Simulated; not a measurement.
**Where Ti_i (6-fold void) puts its levels in the gap of TiO2 (Pbcn)**

Charge states of Ti_i (6-fold void) in TiO2 (Pbcn), set against the band edges. Model: a cell of 96 host atoms with 1 Ti put in.

Main program and level: unnamed code; place-levels on r2SCAN runs: charge-transition levels and formation energies with image-charge correction and potential alignment at the atomic sites; PAW set soft_1.

## Step 1: Set-up

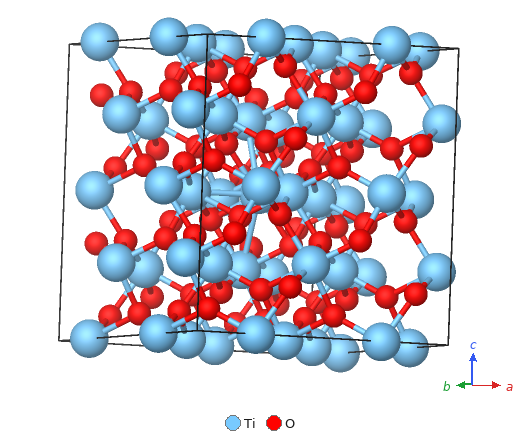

Start, viewed slightly off an axis; titanium blue, oxygen red. Some periodic images of atoms are drawn too.

The cell holds 97 atoms: 33 Ti and 64 O. Its edges and angles: a = 9.092 Å, b = 11.028 Å, c = 9.789 Å, α = 90.0°, β = 90.0°, γ = 90.0°. It derives from TiO2 (space group Pbcn). Nearest the centre at fractional (0.000, 0.309, 0.375): Ti97 at 0.00 Å, O57 at 1.97 Å, O12 at 1.97 Å, O55 at 1.97 Å, O6 at 1.97 Å, O65 at 2.04 Å, O8 at 2.04 Å, Ti1 at 2.30 Å.

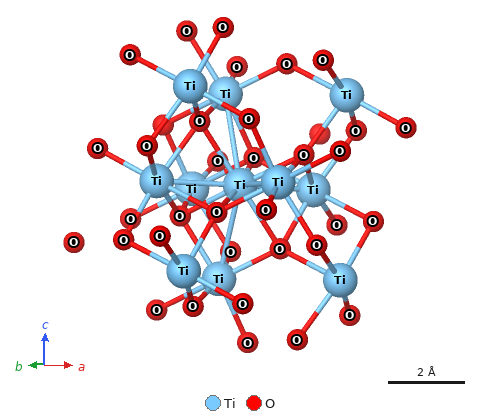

The atoms within 5 Å of the centre. Bonds to atoms that aren't drawn are left out.

Screening for the image-charge correction: ε∞ = (8.12, 6.56, 7.66), ε0 = (96.87, 32.60, 88.34), computed on the host (DFPT, PBEsol, on the r2SCAN cell), and a cell off the functional's own equilibrium shifts the ionic part.

The cell's shortest repeat is 9.1 Å.

## Step 2: What was run first

A transition level is the Fermi level at which two charge states cost the same, so each charge needs its own total energy, at its own relaxed structure.

Random displacements of about 0.05 Å break the site symmetry at the start, so that the relaxation can reach a distorted minimum if there is one. Forces are taken at one point at (¼, ¼, ¼). The cell holds 1 electron fewer than the neutral one, with a uniform background that keeps it neutral on the whole. The electron count is odd, so at least one spin is unpaired; this run locks the moment at 1 μB.

The sampling was tested on the host first: at the k-points planned (1x1x1 shifted 0.25 0.25 0.25) its energy lies 0.000 eV an atom from the dense-mesh value, under the bound of 0.02 eV set for this test; that bounds the host's error, not the defect's.

One state's input; the others differ in charge, spin, start and seed, and in occupations where the table says so.

qp1_M1.relax/input.yaml

```yaml
crystal:
  lattice:
    - [4.54609151, 0.0, 0.0]
    - [0.0, 5.51384227, 0.0]
    - [0.0, 0.0, 4.89463554]
  atoms:
    - { symbol: Ti, position: [0.5, 0.67581718, 0.75] }
    - { symbol: Ti, position: [0.0, 0.82418282, 0.25] }
    - { symbol: Ti, position: [0.5, 0.32418282, 0.25] }
    - { symbol: Ti, position: [0.0, 0.17581718, 0.75] }
    - { symbol: O, position: [0.72887119, 0.61816223, 0.08083418] }
    - { symbol: O, position: [0.22887119, 0.88183777, 0.91916582] }
    - { symbol: O, position: [0.77112881, 0.88183777, 0.58083418] }
    - { symbol: O, position: [0.27112881, 0.61816223, 0.41916582] }
    - { symbol: O, position: [0.72887119, 0.38183777, 0.58083418] }
    - { symbol: O, position: [0.22887119, 0.11816223, 0.41916582] }
    - { symbol: O, position: [0.77112881, 0.11816223, 0.08083418] }
    - { symbol: O, position: [0.27112881, 0.38183777, 0.91916582] }
  supercell: [2, 2, 2]
  defects: [{ interstitial: { symbol: Ti, position: [0.0, 0.308589, 0.375] } }]
total_charge: 1
basis:
  ecutwfc: 500
  xc_grid: 2
hamiltonian:
  xc: r2scan
  pseudopotentials: { kind: paw, paw: { folder: soft_1 } }
kpoints:
  mp_grid: { grid: [1, 1, 1], shift: [0.25, 0.25, 0.25] }
magnetization:
  spin_polarized: true
  initial_magnetization: 1
  spin_locking: { lock_magnetization: hard }
scf:
  occupations: { method: fixed }
  max_iter: 100
output:
  forces: true
  charged_corrections: { epsilon: [8.12, 6.56, 7.66], static_epsilon: [96.87, 32.6, 88.34] }
relax:
  f_tol: 0.02
  max_steps: 80
  random_displacement: { amplitude: 0.05, seed: 7646 }
checkpoint:
  write: "../qp1_M1.relax.run"
  compress: false
  write_wavefunctions: true
  write_every: 100000
```

Command:

```bash
$ dft run input.yaml --threads 32 --pin off --max-ram 56524MiB --backend cuda --events-out ev --progress --plain --runs-dir out --max-vram 78GiB
```

Defect states can disperse in a cell of this size, so the energy is taken again at a 2×2×2 shifted mesh, on the relaxed structure.

The run of this state that the levels use, under r2SCAN:

qp1_M1.point/input.yaml

```yaml
crystal:
  checkpoint: "../qp1_M1.relax.run"
  host: checkpoint
total_charge: 1
basis:
  ecutwfc: 500
  xc_grid: 2
hamiltonian:
  xc: r2scan
  pseudopotentials: { kind: paw, paw: { folder: soft_1 } }
kpoints:
  mp_grid: { grid: [2, 2, 2], shift: [0.5, 0.5, 0.5] }
magnetization:
  spin_polarized: true
  initial_magnetization: 1
  spin_locking: { lock_magnetization: hard }
scf:
  occupations: { method: fermi_dirac, width: 0.01 }
  max_iter: 100
output:
  forces: true
  eigenvalues: true
  charged_corrections:
    epsilon: [8.12, 6.56, 7.66]
    static_epsilon: [96.87, 32.6, 88.34]
    defect_position: [0.0, 0.308589, 0.375]
  eigenstates: { localisation: true }
  populations: true
  efg: {}
checkpoint:
  read: "../qp1_M1.relax.run"
  write: "../qp1_M1.point.run"
  compress: false
  write_wavefunctions: false
  write_every: 100000
```

Relaxations under r2SCAN at one point at (¼, ¼, ¼); times on 1 × NVIDIA GB200 with 32 threads of Arm Neoverse V2, shared host:

```csv
charge,moment (μB),occupations,outcome,steps,largest displacement against the far atoms (Å),time
0,0,fixed,converged,9,0.27,10 s
+1,1,fixed,converged,8,0.29,14 s
+2,0,fixed,converged,11,0.34,12 s
+3,1,fixed,converged,6,0.38,11 s
+4,0,fixed,converged,8,0.46,9.8 s
0,2,fixed,converged,10,0.27,20 s
+2,2,fixed,converged,7,0.32,13 s
```

Single points under r2SCAN at a 2×2×2 shifted mesh; times on 1 × NVIDIA GB200 with 32 threads of Arm Neoverse V2, shared host:

```csv
charge,moment (μB),occupations,outcome,time
0,0,fermi-dirac,converged,5.6 s
+1,1,fermi-dirac,converged,13 s
+2,0,fermi-dirac,converged,4.5 s
+3,1,fermi-dirac,converged,12 s
+4,0,fermi-dirac,converged,5.1 s
0,2,fermi-dirac,converged,14 s
+2,2,fermi-dirac,converged,12 s
```

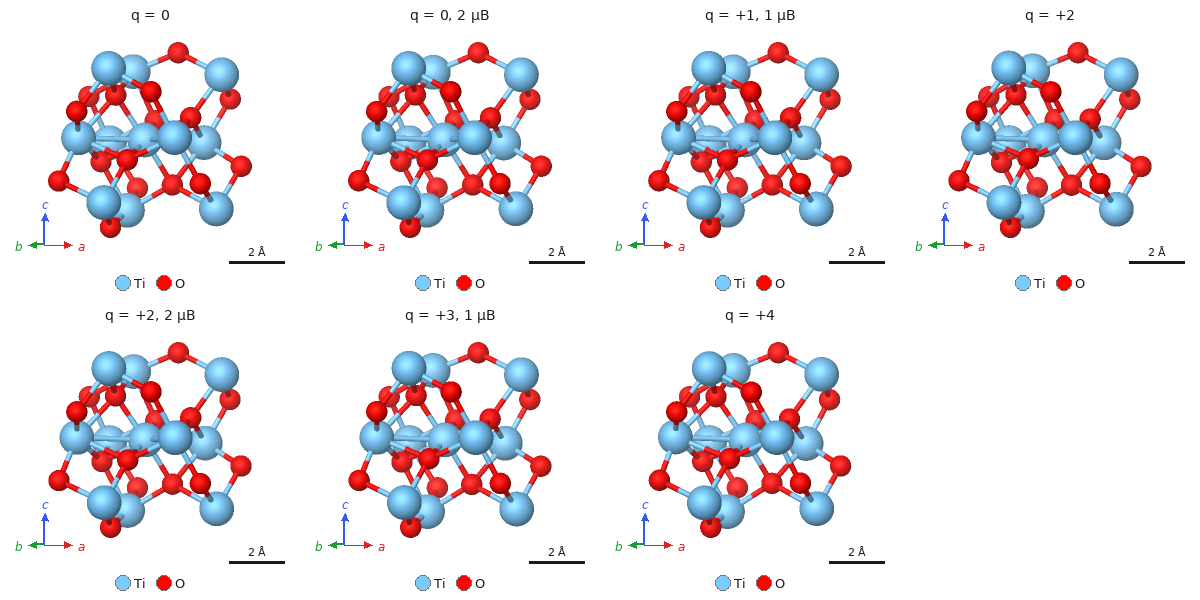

The structures near the centre after relaxation with r2SCAN, by charge.

Distances (Å) from Ti97 to the nearest atoms after relaxation with r2SCAN:

```csv
charge,moment (μB),1.,2.,3.,4.,5.,6.
0,0,O 1.96,O 1.96,O 1.99,O 1.99,O 1.99,O 1.99
0,2,O 1.97,O 1.97,O 1.98,O 1.98,O 2.00,O 2.00
+1,1,O 1.96,O 1.96,O 1.98,O 1.98,O 1.99,O 2.00
+2,0,O 1.95,O 1.96,O 1.96,O 1.97,O 1.98,O 1.99
+2,2,O 1.93,O 1.93,O 1.98,O 1.98,O 1.99,O 1.99
+3,1,O 1.93,O 1.94,O 1.95,O 1.95,O 1.96,O 1.97
+4,0,O 1.87,O 1.88,O 1.94,O 1.94,O 1.95,O 1.95
```

## Step 3: Levels against the band edges, r2SCAN

A charged cell interacts with its images and the background, and its potential has another zero than the host's. place-levels removes the first by a point-charge model, screened by the static dielectric constant since the ions have relaxed around the charge, and the second by comparing potentials at atoms far from the defect.

The host is a run of the defect-free crystal in the same cutoffs, grids and k-points, so that basis and sampling errors cancel in part in the differences. Its band edges come from a run of the primitive cell that searches the zone for them. The host is run in a cell of 24 atoms on a matching mesh. Chemical potentials are energies per atom of Ti (hcp), run with the same functional and cutoff.

levels.point.yaml

```yaml
host:
  run: host.point.run
  levels_from: { run: edges.point.run }
states: [q0.point.run, qp1_M1.point.run, qp2.point.run, qp3_M1.point.run, qp4.point.run, q0_M2.point.run, qp2_M2.point.run]
geometry_from:
  q0.point.run: q0.relax.run
  qp1_M1.point.run: qp1_M1.relax.run
  qp2.point.run: qp2.relax.run
  qp3_M1.point.run: qp3_M1.relax.run
  qp4.point.run: qp4.relax.run
  q0_M2.point.run: q0_M2.relax.run
  qp2_M2.point.run: qp2_M2.relax.run
  host.point.run: host.relax.run
chemical_potentials:
  Ti:
    energy: -2504.373567
    dataset: <sha256 of the dataset>
epsilon: [8.12, 6.56, 7.66]
static_epsilon: [96.87, 32.6, 88.34]
vertical:
  - { from: qp1_M1.point.run, to: qp1_M1.point_neutral.run }
  - { from: qp2.point.run, to: qp2.point_neutral.run }
  - { from: qp3_M1.point.run, to: qp3_M1.point_neutral.run }
  - { from: qp4.point.run, to: qp4.point_neutral.run }
  - { from: qp2_M2.point.run, to: qp2_M2.point_neutral.run }
```

Command:

```bash
$ dft place-levels levels.point.yaml -- --threads 32 --pin off --max-ram 56524MiB --backend cuda --max-vram 78GiB
```

Numbers of over 12 decimals in the logs are rounded to 6 here.

The log of the run:

```text
[... repeated set-up lines and file paths are left out, and long positions are rounded to six places ...]
(+4/+3) 2.616 eV above the valence edge, 0.431 eV under the conduction edge
(+3/+2) 2.694 eV above the valence edge, 0.352 eV under the conduction edge
(+2/+1) 2.930 eV above the valence edge, 0.116 eV under the conduction edge
(+1/0) 3.091 eV above the valence edge, in the conduction band
formation energy of charge +4: -12.294 eV with the Fermi level at the valence edge
formation energy of charge +3: -9.678 eV with the Fermi level at the valence edge
formation energy of charge +2: -6.984 eV with the Fermi level at the valence edge
formation energy of charge +1: -4.054 eV with the Fermi level at the valence edge
formation energy of charge 0: -0.963 eV with the Fermi level at the valence edge
vertical +1 to 0: no energy, since no alignment is typed
  the change from vertical[0].from (qp1_M1.point.run) to vertical[0].to (qp1_M1.point_neutral.run): by its potential at epsilon [8.12, 6.56, 7.66] it stands at 0.001 0.350 0.370, with an rms radius of about 6.3 Å (3.1 4.3 3.4 Å across the planes of the cell's [...]
vertical +2 to 0: no energy, since no alignment is typed
  the change from vertical[1].from (qp2.point.run) to vertical[1].to (qp2.point_neutral.run): by its potential at epsilon [8.12, 6.56, 7.66] it stands at 0.001 0.178 0.375, with an rms radius of about 6.2 Å (3.0 4.3 3.3 Å across the planes of the cell's [...]
vertical +3 to 0: no energy, since no alignment is typed
  the change from vertical[2].from (qp3_M1.point.run) to vertical[2].to (qp3_M1.point_neutral.run): by its potential at epsilon [8.12, 6.56, 7.66] it stands at 1.000 0.275 0.375, with an rms radius of about 5.7 Å (3.0 3.7 3.1 Å across the planes of the cell's [...]
vertical +4 to 0: no energy, since no alignment is typed
  the change from vertical[3].from (qp4.point.run) to vertical[3].to (qp4.point_neutral.run): by its potential at epsilon [8.12, 6.56, 7.66] it stands at 1.000 0.269 0.375, with an rms radius of about 5.5 Å (2.9 3.6 3.1 Å across the planes of the cell's [...]
vertical +2 to 0: no energy, since no alignment is typed
  the change from vertical[4].from (qp2_M2.point.run) to vertical[4].to (qp2_M2.point_neutral.run): by its potential at epsilon [8.12, 6.56, 7.66] it stands at 0.001 0.319 0.375, with an rms radius of about 5.5 Å (3.1 3.5 3.0 Å across the planes of the cell's [...]
  edges by r2scan of host.levels_from (edges.point.run), its mesh sampled to repeats of 27.28 Å (the valence edge +0.137 eV and the conduction edge -0.074 eV from those of the host's own run), gap 3.046 eV; the host is sampled to repeats of 26.72 Å
  the defect's cells are sampled to repeats of 26.72 Å, like sampling
  charge +4: -119232.9056 eV with its correction of +1.184 eV, at epsilon [96.87, 32.6, 88.34], aligned at sites: +0.1944 eV, mean over 56 atomic sites at or beyond 4.55 Å from the defect at [0.0000, 0.3086, 0.3750], with +0.000000 for the charge's moments [...]
[...]
vertical[1].to (qp2.point_neutral.run): levels filled in part (TS 0.023 eV): its energy is of no whole electron's
  of vertical[1].to (qp2.point_neutral.run): its displacements don't fall off away from the defect: farther atoms stand 0.02 Å off the host's places. [...]
  of vertical[2].from (qp3_M1.point.run): its displacements don't fall off away from the defect: farther atoms stand 0.022 Å off the host's places. [...]
  vertical[2].to (qp3_M1.point_neutral.run): levels filled in part (TS 0.022 eV): its energy is of no whole electron's
  of vertical[2].to (qp3_M1.point_neutral.run): its displacements don't fall off away from the defect: farther atoms stand 0.022 Å off the host's places. [...]
  of vertical[3].from (qp4.point.run): its displacements don't fall off away from the defect: farther atoms stand 0.027 Å off the host's places. [...]
```

The job ended after 0.81 s (32 threads of Arm Neoverse V2, shared host).

Under r2SCAN the gap is 3.05 eV, (+4/+3) 2.62, (+3/+2) 2.69, (+2/+1) 2.93, (+1/0) 3.09 (outside the gap) eV.

Levels between the charges placed, in eV above the valence top:

```csv
,gap (eV),(+4/+3),(+3/+2),(+2/+1),(+1/0)
r2SCAN,3.05,2.62,2.69,2.93,3.09
```

Corrections by state:

```csv
charge,moment (μB),image terms and alignment (eV),band filling (eV),ε used,"over the lowest of its charge, as the program ranks them, band filling apart (eV)"
+4,0.0,1.184,-,"principal values (32.60, 88.34, 96.87)",0.000
+3,1.0,0.915,-,"principal values (32.60, 88.34, 96.87)",0.000
+2,0.0,0.629,-,"principal values (32.60, 88.34, 96.87)",0.000
+1,1.0,0.327,-,"principal values (32.60, 88.34, 96.87)",0.000
0,2.0,0.000,-,-,0.000
+2,2.0,0.635,-,"principal values (32.60, 88.34, 96.87)",0.145
0,0.0,0.000,-,-,0.078
```

The charged structures listed were also run neutral, and place-levels reads from each pair, by the potential or the spins, how wide the charge is by which they differ; that can be the carrier of either run.

```csv
charge,rms radius (Å),spread where it is widest against the cell (Å),wide from (Å),reading
+4,5.5,3.59,1.91,wide
+3,5.7,3.73,1.91,wide
+2,6.2,4.29,1.91,wide
+1,6.3,4.26,1.91,wide
```

The neutral runs of these pairs need not share the spin of the lowest neutral state, and very wide values only mean spread over the cell.

From the program's caveats on the states, each cut to its opening words:

- charge +4: it parts from the run at its places by a charge that spreads by about 3.6 Å along one vector (1.9 Å or more is wide), by its potential at epsilon [8.12, 6.56, [...]
- charge +4: its displacements don't fall off away from the defect: farther atoms stand 0.027 Å off the host's places
- charge +3 (1 μB): it parts from the run at its places by a charge that spreads by about 3.7 Å along one vector (1.9 Å or more is wide), by its potential at epsilon [8.12, 6.56, [...]
- charge +3 (1 μB): its displacements don't fall off away from the defect: farther atoms stand 0.022 Å off the host's places
- charge +3 (1 μB), +1 (1 μB), 0 (2 μB), +2 (2 μB): flagged: stability check not made
- charge +2, +1 (1 μB): it parts from the run at its places by a charge that spreads by about 4.3 Å along one vector (1.9 Å or more is wide), by its potential at epsilon [8.12, 6.56, [...]
- charge +2: its displacements don't fall off away from the defect: farther atoms stand 0.02 Å off the host's places
- charge +1 (1 μB), 0: its displacements don't fall off away from the defect: farther atoms stand 0.017 Å off the host's places
- charge 0 (2 μB): its displacements don't fall off away from the defect: farther atoms stand 0.015 Å off the host's places
- charge +2 (2 μB): it parts from the run at its places by a charge that spreads by about 3.1 Å along one vector (1.6 Å or more is wide), by its potential at epsilon [8.12, 6.56, [...]
- charge +2 (2 μB): its displacements don't fall off away from the defect: farther atoms stand 0.019 Å off the host's places

The host's formation energy from the elements is -3.318 eV per atom; it sets how far the chemical potentials can move.

Limit set by the element alone; other compounds of these elements are not counted. Chemical potentials from the elements' reference states: O 0.00 eV, Ti -9.95 eV. Formation energies (O-rich), with the Fermi level at the valence top and at the conduction bottom (gap 3.05 eV):

```csv
charge,at valence top (eV),at conduction bottom (eV),correction included (eV)
+4,-2.34,9.85,1.18
+3,0.28,9.41,0.92
+2,2.97,9.06,0.63
+1,5.90,8.95,0.33
0,8.99,8.99,0.00
```

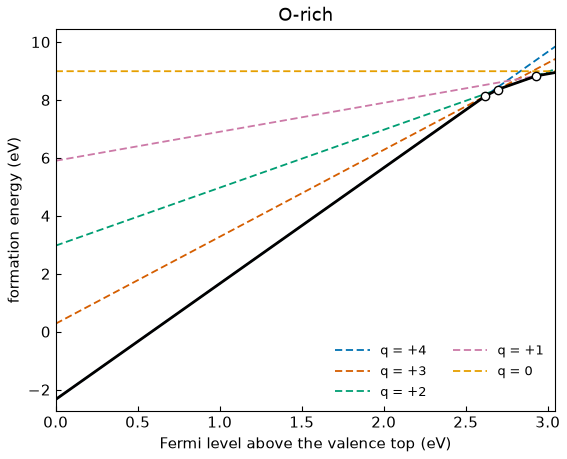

Formation energy against Fermi level; the thick line follows the lowest charge state and circles mark the transition levels.

Limit set by the element alone; other compounds of these elements are not counted. Chemical potentials from the elements' reference states: Ti 0.00 eV, O -4.98 eV. Formation energy by charge state (Ti-rich; gap 3.05 eV):

```csv
charge,at valence top (eV),at conduction bottom (eV),correction included (eV)
+4,-12.29,-0.11,1.18
+3,-9.68,-0.54,0.92
+2,-6.98,-0.89,0.63
+1,-4.05,-1.01,0.33
0,-0.96,-0.96,0.00
```

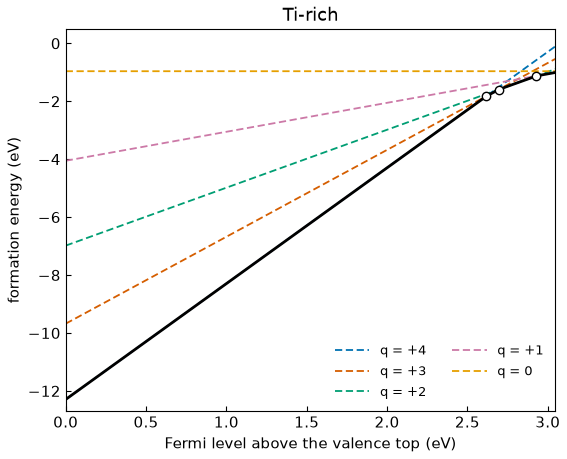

Formation energy against Fermi level; the thick line follows the lowest charge state and circles mark the transition levels.

The charge transition levels (eV, zero at the valence-band top of the host):

```csv
,conduction bottom,valence top
Ti_i (6-fold void),3.05,0.00
```

```csv
,level,energy (eV)
Ti_i (6-fold void),(+4/+3),2.62
Ti_i (6-fold void),(+3/+2),2.69
Ti_i (6-fold void),(+2/+1),2.93
Ti_i (6-fold void),(+1/0),3.09
```

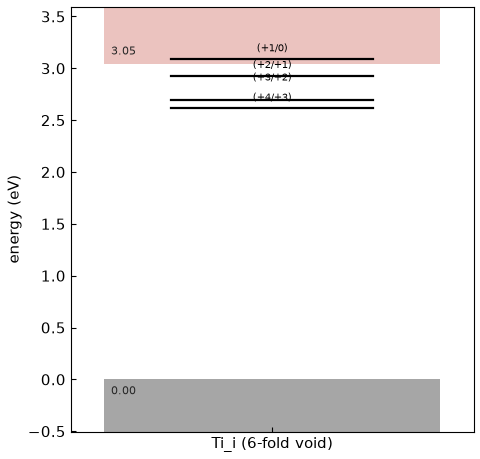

Charge transition levels. Shaded: valence and conduction bands.

[end of part 1 of 2]

[Logs are printed without paths, hosts, clocks, repeated set-up lines and the standing remarks that a program may print on its own settings, such as how far it seeks lower states.]

[Hosts, paths, dates, database ids (printed as entryN), source tags and the programs' standing remarks are cut or masked in the printed files.]

[Where a table of states has a column of steps, it counts the stored structures, which are thinned; the runs took as many ionic steps or more.]

[A defect's name tells the site on which it was built; relaxed atoms can leave that site.]

[For some hosts the program warned that the k-mesh of the response run may be too coarse for force constants and the static dielectric constant; such warnings are not shown here.]
